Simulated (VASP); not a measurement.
# Magnetic order in a calculation of SmCu₅

SmCu₅ (space group P6/mmm, No. 191). Collinear spins, PBEsol in VASP. Arrows show the moments; their direction in space is only a way to draw them. Other atoms are drawn small. Thin lines mark a cell that repeats in the calculation.

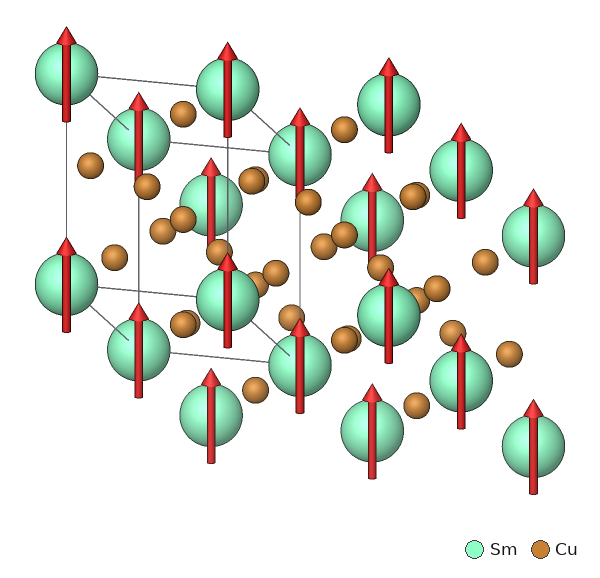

The Sm atoms carry 5.46 μB each, as VASP attributes them to the atoms. The cell that ran holds one such atom, so the moments of all Sm atoms are parallel by construction. Whether this order is the lowest in energy takes runs of other orders to tell.

Run time: 46 s on 2 MPI ranks of Intel Xeon 6975P-C (Granite Rapids), shared host (VASP, SCF, PBEsol, spin-polarised, SmCu5, 6 atoms, k-mesh 4×4×4, cutoff 410 eV).
